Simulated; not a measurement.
# Effective band structure of SrAlSi with a Si vacancy

How much of the parent's band structure survives the defect in SrAlSi with a Si vacancy?

Method: DFT, PBEsol, plane-wave PAW, default files, scalar-relativistic.

## Step 1: The host crystal

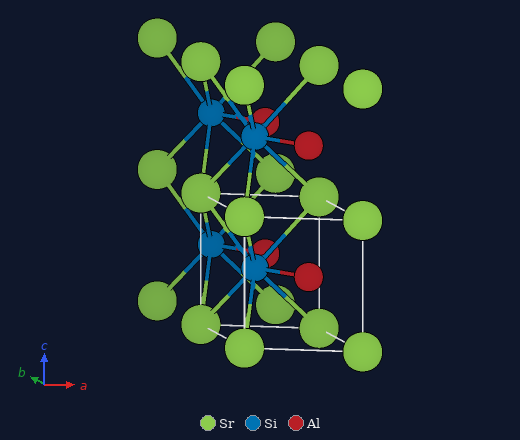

The starting structure, seen slightly off an axis (strontium green, silicon blue, aluminium red). 1×2×2 cells are drawn. Bonds to atoms that aren't drawn are left out. Some periodic images of atoms are drawn too.

## Step 2: The host crystal

The perfect host is the reference for the supercell.

input.yaml reads:

```yaml
crystal:
  lattice:
    - [4.2497802178, 0.0, 0.0]
    - [-2.1248901089, 3.6804176291, 0.0]
    - [0.0, 0.0, 4.77949609]
  atoms:
    - { symbol: Sr, position: [0.0, 0.0, 0.0] }
    - { symbol: Si, position: [0.3333333333, 0.6666666667, 0.5] }
    - { symbol: Al, position: [0.6666666667, 0.3333333333, 0.5] }
kpoints:
  mp_grid: { grid: [6, 6, 6] }
scf:
  occupations: { method: fermi_dirac, width: 0.05 }
  n_extra_bands: 4
hamiltonian:
  xc: pbesol
  pseudopotentials: { kind: paw }
output:
  forces: true
  stress: true
```

On the command line:

```console
dft run input.yaml --threads 2 --pin off --max-ram 6144MiB --backend cpu --events-out ev --progress --plain --runs-dir out
```

Numbers of over 12 decimals in the logs are rounded to 6 here.

The program printed:

```text
scf.n_extra_bands = 4 over 9 filled bands (N_el = 17.0): the run solves 13 bands
Engine: dft, aarch64-unknown-linux-gnu
Pseudopotentials: kind: paw
Pseudopotential: Sr, paw, valence charge 10, recommended cutoff 420 eV (normal), Sr.paw
Pseudopotential: Si, paw, valence charge 4, recommended cutoff 420 eV (normal), Si.paw
Pseudopotential: Al, paw, valence charge 3, recommended cutoff 420 eV (normal), Al.paw
Functional definition: PBEsol
  exchange = pbesol_x
  correlation = pbesol_c
Crystal: 3 atoms, lattice volume = 74.756 Å³
Basis set: ecut = 420 eV, 1473 PW (Γ), exchange–correlation on 60×60×64 points (8 copies of the dense FFT grid, shifted against one another)
Bands: 13, of which v1, the nominal top of the filled ones, is band 9 counted from 1 (8 counted from 0)
Symmetry: 12 space group operations
Space group: P-6m2 (ITA 187), of the structure as read, at distance tolerance 4.2e-5 Å
k-points: 28 of 216 (time reversal used)
Non-local potential: Sr, projectors of the file, l = 0: 3, l = 1: 2, l = 2: 2
Non-local potential: Si, projectors of the file, l = 0: 2, l = 1: 2, l = 2: 2
Non-local potential: Al, projectors of the file, l = 0: 2, l = 1: 2, l = 2: 1
PAW form: soft (Blöchl's): semilocal exchange-correlation on the pseudo side does not see the compensation charge
PAW frozen core: Sr, regenerated for the run's functional, and the local potential with it (the file was generated under x = pbe(κ = 0.804, μ = 0.219515), c = pbe(β = 0.066725))
PAW frozen core: Si, regenerated for the run's functional, and the local potential with it (the file was generated under x = pbe(κ = 0.804, μ = 0.219515), c = pbe(β = 0.066725))
PAW frozen core: Al, regenerated for the run's functional, and the local potential with it (the file was generated under x = pbe(κ = 0.804, μ = 0.219515), c = pbe(β = 0.066725))
PAW one-centre angular grid: Sr, 110 points (default); XC on 64 Gauss nodes
PAW one-centre angular grid: Si, 110 points (default); XC on 64 Gauss nodes
PAW one-centre angular grid: Al, 110 points (default); XC on 64 Gauss nodes
Initial density: superposition of atomic densities (neutral atoms: chi_scale 0, normalization atom), corrected by the library's trained network
Initial wavefunctions: pseudopotential atomic-orbital guess
Functional: x = pbesol(κ = 0.804, μ = 0.123457), c = pbesol(β = 0.046)
SCF iter   1: F=—  HF=-4639.510618 eV  |F-HF|=—  |Δ(HF+E_count)|=         —  Δρ=4.26e-3  dr2=3.26e-2  ethr=1.77e-3  ⟨swp⟩=7.2  Hψ=2745  notcnv=0
preconditioner: auto → none  [metal: Δε(μ)=0.099 eV  Ē_g=6.573 eV  σ=0.050 eV  W_gap=0.44  n_scr=8 (ndim 8)  ℏωp=12.9 eV  f_vac=0.000  D(μ)=1.52/eV (n_scr^D=8)  sad-step TF]
SCF iter   2: F=—  HF=-4639.505139 eV  |F-HF|=—  |Δ(HF+E_count)|=   5.48e-3  Δρ=2.76e-3  dr2=1.49e-2  ethr=1.92e-4  ⟨swp⟩=1.5  Hψ=617  notcnv=0
SCF iter   3: F=—  HF=-4639.502191 eV  |F-HF|=—  |Δ(HF+E_count)|=   2.95e-3  Δρ=9.91e-4  dr2=2.14e-3  ethr=8.76e-5  ⟨swp⟩=2.8  Hψ=643  notcnv=0
SCF iter   4: F=—  HF=-4639.501411 eV  |F-HF|=—  |Δ(HF+E_count)|=   7.80e-4  Δρ=2.87e-4  dr2=9.08e-5  ethr=1.26e-5  ⟨swp⟩=2.2  Hψ=486  notcnv=0
SCF iter   5: F=—  HF=-4639.501374 eV  |F-HF|=—  |Δ(HF+E_count)|=   3.67e-5  Δρ=1.18e-4  dr2=3.16e-5  ethr=5.34e-7  ⟨swp⟩=2.9  Hψ=622  notcnv=0
SCF iter   6: F=—  HF=-4639.501364 eV  |F-HF|=—  |Δ(HF+E_count)|=   9.80e-6  Δρ=3.20e-5  dr2=2.31e-6  ethr=1.86e-7  ⟨swp⟩=2.1  Hψ=461  notcnv=0
SCF iter   7: F=—  HF=-4639.501364 eV  |F-HF|=—  |Δ(HF+E_count)|=   7.56e-7  Δρ=9.78e-6  dr2=1.90e-7  ethr=1.36e-8  ⟨swp⟩=2.1  Hψ=454  notcnv=0
SCF iter   8: F=-4639.501364 eV  HF=-4639.501364 eV  |F-HF|=1.45e-9  |Δ(HF+E_count)|=   5.88e-8  Δρ=1.16e-6  dr2=1.87e-9  ethr=5.88e-10  ⟨swp⟩=5.0  Hψ=1301  notcnv=0
SCF 1 converged in 8 iterations: F = -4639.501364 eV  dr2 = 1.87e-9
  greatest PAW one-centre occupation: 0.986 electrons in one spin orbital (limit 2), on the Sr atom at site 0 (counted from 0), in its partial waves of l = 0
SCF converged after 8 iterations
Free energy (F): -4639.501364 eV
Harris-Foulkes:  -4639.501364 eV  (|F-HF|=1.45e-9)
Internal energy: -4639.488861 eV  (E = F + TS)
E sigma→0 (E₀):  -4639.495112 eV
Entropy (-TS):   -0.012503 eV (-4.168 meV/atom)
Fermi energy:    7.122920 eV
--- Per-component energies (eV) ---
  E_band       = -88.325089
  E_kinetic    = 306.807169
  E_local      = -704.841357  (includes V_loc(G=0)·N_el)
  E_nonlocal   = 239.455017
  E_hartree    = 177.171278
  E_xc         = -264.859092
  E_vxc        = -236.387513  (∫ρ·V_xc dr)
  E_paw        = -3598.198849  (= ΣΔE_a)
  E_vpaw       = -47.700618  (= ΣTr[D̂ρ^β])
  E_aug_tail   = 0.000002  (compensation charges beyond the density's cutoff)
  E_ewald      = -795.208076
  E_core_change = 0.185047  (= ΣΔE_core)
  E_smearing   = -0.012503  (= −TS)
  E_closure    = -0.000000  (closes the sum)
  Σ components = -4639.501364   (vs F -4639.501364, Δ=0.00e0)
--- Forces (eV/Å), atoms counted from 1 ---
  atom   1  Sr     0.00000000    -0.00000000     0.00000000
  atom   2  Si     0.00000000    -0.00000000     0.00000000
  atom   3  Al    -0.00000000     0.00000000     0.00000000
  max |Σ_I F_I| component: 8.33e-17 eV/Å
--- Stress (GPa, compression-positive) ---
       -0.829070       0.000000       0.000000
       -0.000000      -0.829070       0.000000
        0.000000       0.000000      -2.371986
  P = ⅓ Tr σ = -1.3434 GPa (-13.434 kbar)
```

It took 1.5 s on 2 threads of Arm Neoverse V2, shared host; peak memory 0.32 GiB.

Numbers from this step:

| Property | Result |
| --- | --- |
| free energy | -4639.5014 eV |
| energy at zero smearing | -4639.4951 eV |
| smearing term TS | 0.01250 eV |
| Fermi energy | 7.123 eV |
| symmetry operations | 12 |
| pressure | -1.343 GPa |

The run ends at a pressure of -1.34 GPa.

## Step 3: Relaxation

System of this step: Sr8Al8Si7. The cell holds 23 atoms: 8 Sr, 7 Si and 8 Al. Cell: a = 8.776 Å, b = 8.776 Å, c = 9.751 Å, α = 105.5°, β = 74.5°, γ = 66.0°. It derives from SrAlSi. How the cell was made: vacancy; removed: Si. Nearest the centre at fractional (0.583, 0.083, 0.000): Al17 at 2.45 Å, Al18 at 2.45 Å, Al23 at 2.45 Å, Sr1 at 3.43 Å, Sr7 at 3.43 Å, Sr5 at 3.43 Å, Sr2 at 3.43 Å, Sr6 at 3.43 Å.

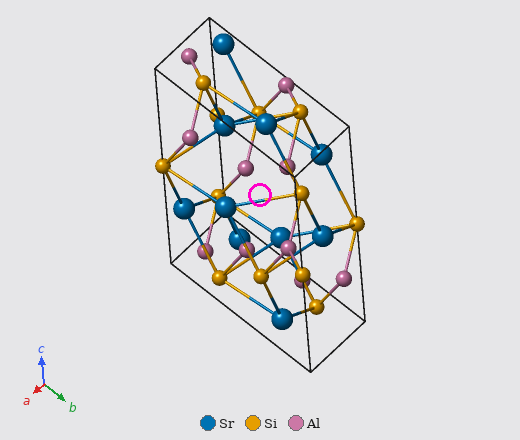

The cell of this step (strontium blue, silicon orange, aluminium pink). A ring marks the centre wherever it is empty. Bonds to atoms that aren't drawn are left out. Some periodic images of atoms are drawn too.

Atoms near a foreign or missing neighbour move off the ideal sites, so they are relaxed first.

input.yaml reads:

```yaml
crystal:
  lattice:
    - [0.0, -7.3608352582, -4.77949609]
    - [0.0, -7.3608352582, 4.77949609]
    - [-8.4995604356, 0.0, -4.77949609]
  atoms:
    - { symbol: Sr, position: [0.875, 0.625, 0.75] }
    - { symbol: Sr, position: [0.625, 0.875, 0.25] }
    - { symbol: Sr, position: [0.75, 0.25, 0.5] }
    - { symbol: Sr, position: [0.25, 0.75, 0.5] }
    - { symbol: Sr, position: [0.375, 0.125, 0.75] }
    - { symbol: Sr, position: [0.5, 0.5, 0.0] }
    - { symbol: Sr, position: [0.125, 0.375, 0.25] }
    - { symbol: Sr, position: [0.0, 0.0, 0.0] }
    - { symbol: Si, position: [0.4583333333, 0.7083333333, 0.75] }
    - { symbol: Si, position: [0.2083333333, 0.9583333333, 0.25] }
    - { symbol: Si, position: [0.3333333333, 0.3333333333, 0.5] }
    - { symbol: Si, position: [0.8333333333, 0.8333333333, 0.5] }
    - { symbol: Si, position: [0.9583333333, 0.2083333333, 0.75] }
    - { symbol: Si, position: [0.0833333333, 0.5833333333, 0.0] }
    - { symbol: Si, position: [0.7083333333, 0.4583333333, 0.25] }
    - { symbol: Al, position: [0.6666666667, 0.6666666667, 0.5] }
    - { symbol: Al, position: [0.4166666667, 0.9166666667, 0.0] }
    - { symbol: Al, position: [0.5416666667, 0.2916666667, 0.25] }
    - { symbol: Al, position: [0.0416666667, 0.7916666667, 0.25] }
    - { symbol: Al, position: [0.1666666667, 0.1666666667, 0.5] }
    - { symbol: Al, position: [0.2916666667, 0.5416666667, 0.75] }
    - { symbol: Al, position: [0.9166666667, 0.4166666667, 0.0] }
    - { symbol: Al, position: [0.7916666667, 0.0416666667, 0.75] }
kpoints:
  mp_grid: { grid: [4, 4, 4] }
scf:
  occupations: { method: fermi_dirac, width: 0.05 }
  n_extra_bands: 24
hamiltonian:
  xc: pbesol
  pseudopotentials: { kind: paw }
output:
  forces: true
relax:
  f_tol: 0.04
  max_steps: 40
```

The program printed:

```text
[...]
Crystal: 23 atoms, lattice volume = 598.047 Å³
Basis set: ecut = 420 eV, 11703 PW (Γ), exchange–correlation on 120×120×144 points (8 copies of the dense FFT grid, shifted against one another)
Bands: 90, of which v1, the nominal top of the filled ones, is band 66 counted from 1 (65 counted from 0)
Symmetry: 4 space group operations
[...]
k-points: 18 of 64 (time reversal used)
[...]
SCF iter   1: F=—  HF=-36492.298511 eV  |F-HF|=—  |Δ(HF+E_count)|=         —  Δρ=3.62e-3  dr2=1.92e-1  ethr=1.77e-3  ⟨swp⟩=12.1  Hψ=10411  notcnv=0  defer=93
[...]
SCF iter   6: F=-36492.232025 eV  HF=-36492.232026 eV  |F-HF|=1.84e-6  |Δ(HF+E_count)|=   1.42e-6  Δρ=1.12e-5  dr2=2.85e-6  ethr=1.61e-8  ⟨swp⟩=2.9  Hψ=5203  notcnv=0
SCF 1 converged in 6 iterations: F = -36492.232025 eV  dr2 = 2.85e-6
[...]
relax step   1: F+E_penalty+E_count = -36492.23202453 eV  Δ(F+E_penalty+E_count) = +0.000e0 eV  max|allowed force component| = 4.721e-1 eV/Å  Δτ_max = 0.0000 Å  (6 SCF iters, dr2 threshold 4.00e-5 eV, accepted)
[...]
iter 1 solved again at ethr=2.56e-5 eV; its pass at ethr=3.10e-3 eV (dr2=3.38e-2 eV) is discarded
[...]
SCF iter   5: F=-36492.355420 eV  HF=-36492.355421 eV  |F-HF|=8.01e-7  |Δ(HF+E_count)|=   2.43e-6  Δρ=1.43e-5  dr2=1.53e-6  ethr=1.06e-8  ⟨swp⟩=5.0  Hψ=5137  notcnv=0
SCF 2 converged in 5 iterations: F = -36492.355420 eV  dr2 = 1.53e-6
relax step   2: F+E_penalty+E_count = -36492.35542016 eV  Δ(F+E_penalty+E_count) = -1.234e-1 eV  max|allowed force component| = 1.976e-1 eV/Å  Δτ_max = 0.1141 Å  (5 SCF iters, dr2 threshold 1.39e-5 eV, accepted)
SCF iter   1: F=—  HF=-36492.396029 eV  |F-HF|=—  |Δ(HF+E_count)|=         —  Δρ=1.71e-3  dr2=7.46e-2  ethr=1.32e-4  ⟨swp⟩=5.8  Hψ=3838  notcnv=0  defer=199
[...]
SCF iter   5: F=-36492.384386 eV  HF=-36492.384387 eV  |F-HF|=4.92e-7  |Δ(HF+E_count)|=   6.49e-6  Δρ=1.22e-5  dr2=1.47e-6  ethr=1.85e-9  ⟨swp⟩=3.6  Hψ=6741  notcnv=0
SCF 3 converged in 5 iterations: F = -36492.384386 eV  dr2 = 1.47e-6
[...]
relax step   3: F+E_penalty+E_count = -36492.38438627 eV  Δ(F+E_penalty+E_count) = -2.897e-2 eV  max|allowed force component| = 2.682e-2 eV/Å  Δτ_max = 0.0908 Å  (5 SCF iters, dr2 threshold 2.44e-6 eV, accepted)
[...]
SCF iter   3: F=-36492.384387 eV  HF=-36492.384387 eV  |F-HF|=4.09e-8  |Δ(HF+E_count)|=   5.27e-8  Δρ=1.71e-6  dr2=6.98e-8  ethr=7.58e-11  ⟨swp⟩=3.2  Hψ=6407  notcnv=0
SCF 4 converged in 3 iterations: F = -36492.384387 eV  dr2 = 6.98e-8
relax step   4: F+E_penalty+E_count = -36492.38438660 eV  Δ(F+E_penalty+E_count) = -3.334e-7 eV  max|allowed force component| = 2.676e-2 eV/Å  Δτ_max = 0.0000 Å  (3 SCF iters, accepted)
NSCF: frozen V_eff on 18 k-points
the band table was solved once a step of the walk had ended and its energy, with any forces and stress, was formed, with the checks that follow a solve (9627 applications of the Hamiltonian). They found nothing against the state; the energy, forces and stress were not computed again (output.eigenvalues in the input reference)
SCF converged after 3 iterations
Free energy (F): -36492.384387 eV
[...]
Internal energy: -36492.291515 eV  (E = F + TS)
E sigma→0 (E₀):  -36492.337951 eV
Entropy (-TS):   -0.092872 eV (-4.038 meV/atom)
Fermi energy:    6.745781 eV
[...]
--- Forces (eV/Å), atoms counted from 1 ---
  atom   1  Sr     0.01737664    -0.00828529    -0.01295849
  atom   2  Sr    -0.01737664    -0.00828529    -0.01295849
  atom   3  Sr     0.00000000     0.01077195     0.00000000
  atom   4  Sr    -0.00000000     0.01077195     0.00000000
  atom   5  Sr     0.01737664    -0.00828529     0.01295849
  atom   6  Sr    -0.00000000     0.00487835     0.01011908
  atom   7  Sr    -0.01737664    -0.00828529     0.01295849
  atom   8  Sr     0.00000000     0.00487835    -0.01011908
  atom   9  Si     0.00981462    -0.01096532    -0.00000000
  atom  10  Si    -0.00981462    -0.01096532    -0.00000000
  atom  11  Si    -0.00288550     0.01584817     0.00000000
  atom  12  Si     0.00288550     0.01584817     0.00000000
  atom  13  Si    -0.01174222     0.00817942    -0.00000000
  atom  14  Si    -0.00000000    -0.01769724     0.00000000
  atom  15  Si     0.01174222     0.00817942    -0.00000000
  atom  16  Al    -0.00477451    -0.00704210    -0.00000000
  atom  17  Al    -0.00000000    -0.00422246     0.00000000
  atom  18  Al     0.02675738     0.01164004     0.00000000
  atom  19  Al    -0.00565789    -0.01271938     0.00000000
  atom  20  Al     0.00477451    -0.00704210    -0.00000000
  atom  21  Al     0.00565789    -0.01271938    -0.00000000
  atom  22  Al     0.00000000     0.01386416     0.00000000
  atom  23  Al    -0.02675738     0.01164004     0.00000000
  max |Σ_I F_I| component: 1.45e-5 eV/Å
--- Band table (eV; the first three rows and the last of 18) ---
  k-point 0: bands = [... 62 lower, 6.3290, 6.5912, 6.6684, 6.7136, 6.7230, 6.7471, 6.8232, 7.2648, ... 20 higher]
  k-point 1: bands = [... 62 lower, 6.1211, 6.1566, 6.4733, 6.7258, 6.7649, 6.9724, 7.1815, 7.4755, ... 20 higher]
  k-point 2: bands = [... 62 lower, 5.7537, 6.3200, 6.3502, 6.7524, 7.0793, 7.1195, 7.1264, 7.2621, ... 20 higher]
  k-point 17: bands = [... 62 lower, 6.1287, 6.3002, 6.6833, 6.8800, 7.0604, 7.4319, 7.4473, 7.7973, ... 20 higher]
--- Relaxed structure (4 steps of the walk, 4 accepted, 0 SCFs on fresh bases) ---
  F+E_penalty+E_count = -36492.38438660 eV   max|allowed force component| = 2.676e-2 eV/Å
  atoms:
    - { symbol: Sr, position: [0.875518, 0.622774, 0.748468] }
    - { symbol: Sr, position: [0.623987, 0.874306, 0.251532] }
    - { symbol: Sr, position: [0.747385, 0.247385, 0.5] }
    - { symbol: Sr, position: [0.247385, 0.747385, 0.5] }
    - { symbol: Sr, position: [0.374306, 0.123987, 0.748468] }
    - { symbol: Sr, position: [0.499238, 0.511125, 1.352660616824164e-18] }
    - { symbol: Sr, position: [0.122774, 0.375518, 0.251532] }
    - { symbol: Sr, position: [0.011125, -0.00076197, 1.3526606168241652e-18] }
    - { symbol: Si, position: [0.454664, 0.708263, 0.753599] }
    - { symbol: Si, position: [0.208263, 0.954664, 0.246401] }
    - { symbol: Si, position: [0.339347, 0.329962, 0.490615] }
    - { symbol: Si, position: [0.829962, 0.839347, 0.509385] }
    - { symbol: Si, position: [0.959006, 0.206575, 0.747570] }
    - { symbol: Si, position: [0.084232, 0.584232, 1.1731324673519437e-19] }
    - { symbol: Si, position: [0.706575, 0.459006, 0.252430] }
    - { symbol: Al, position: [0.665443, 0.668155, 0.502711] }
    - { symbol: Al, position: [0.427607, 0.927607, 3.013698088611157e-18] }
    - { symbol: Al, position: [0.549568, 0.276338, 0.226769] }
    - { symbol: Al, position: [0.037185, 0.791137, 0.253952] }
    - { symbol: Al, position: [0.168155, 0.165443, 0.497289] }
    - { symbol: Al, position: [0.291137, 0.537185, 0.746048] }
    - { symbol: Al, position: [0.917466, 0.417466, 0] }
    - { symbol: Al, position: [0.776338, 0.049568, 0.773231] }
```

Wall time 2.3 min (2 threads); peak memory 1.3 GiB; 4.6 min of CPU time.

Step by step:

```
step  energy less that of the first step (eV)  largest force component (eV/Å)
   1                                   0.0000                          0.4721
   2                                  -0.1234                          0.1976
   3                                  -0.1524                          0.0268
   4                                  -0.1524                          0.0268
```

Forces are held to the 4 operations that the run works with; a distortion that breaks them can't arise in this run.

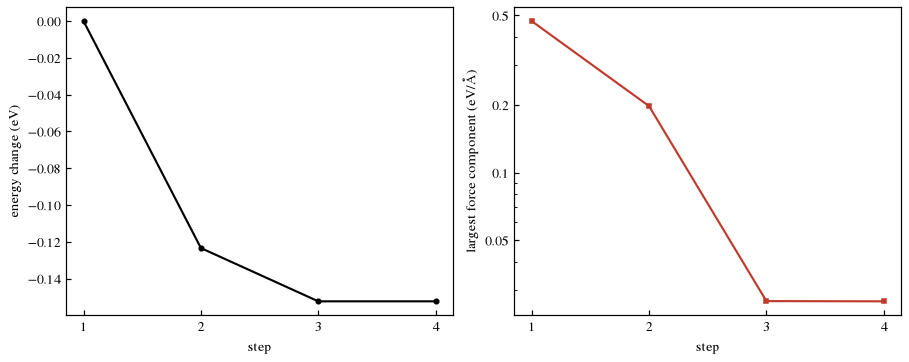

Energy and largest force along the relaxation.

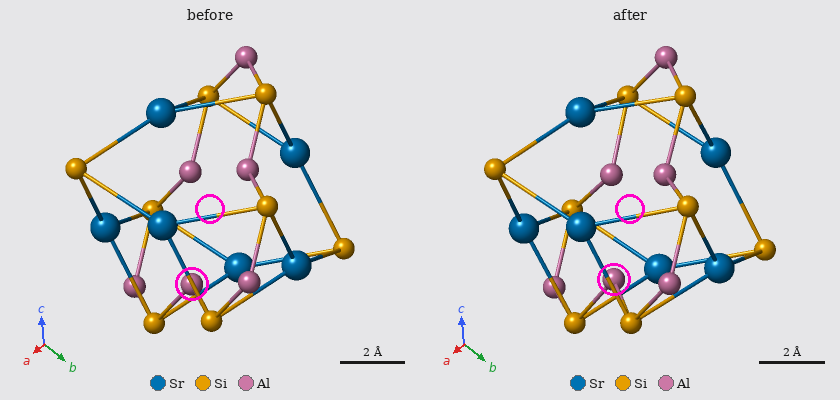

Before and after: the atoms that start within 5 Å of the centre. Al23, which moves most, is ringed if it is among them. A ring with no atom in it marks the empty centre.

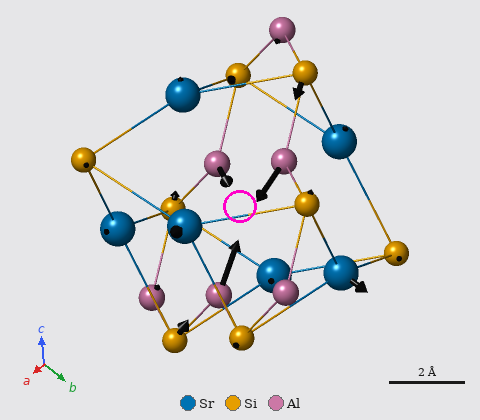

Displacements in the relaxation near the centre, exaggerated; the longest in the cell stands for 0.20 Å. A ring marks the centre wherever it is empty.

The atoms that moved most (Å):

```
atom      dx      dy      dz  length
Al23  -0.197   0.055   0.000   0.205
Al18   0.197   0.055   0.000   0.205
Al17   0.000  -0.161   0.000   0.161
 Sr6   0.000  -0.076   0.057   0.095
 Sr8   0.000  -0.076  -0.057   0.095
Si12  -0.080  -0.019   0.000   0.082
Si11   0.080  -0.019   0.000   0.082
Al21   0.034   0.037   0.000   0.050
```

Numbers from this step:

```
free energy             : -36492.3844 eV
energy at zero smearing : -36492.3380 eV
smearing term TS        : 0.09287 eV
Fermi energy            : 6.746 eV
symmetry operations     : 4
```

The relaxation ends 6.6 meV an atom lower, with a largest force component of 0.027 eV/Å.

(Part 1 of 3 ends here.)

[Logs are printed without paths, hosts, clocks, repeated set-up lines and the standing remarks that a program may print on its own settings, such as how far it seeks lower states.]

[Hosts, paths, dates, database ids (printed as entryN), source tags and the programs' standing remarks are cut or masked in the printed files.]

[Maps of the electrostatic potential energy from the program leave out the sawtooth potential of an applied field or a dipole correction, so their vacuum need not be flat; work functions include it.]
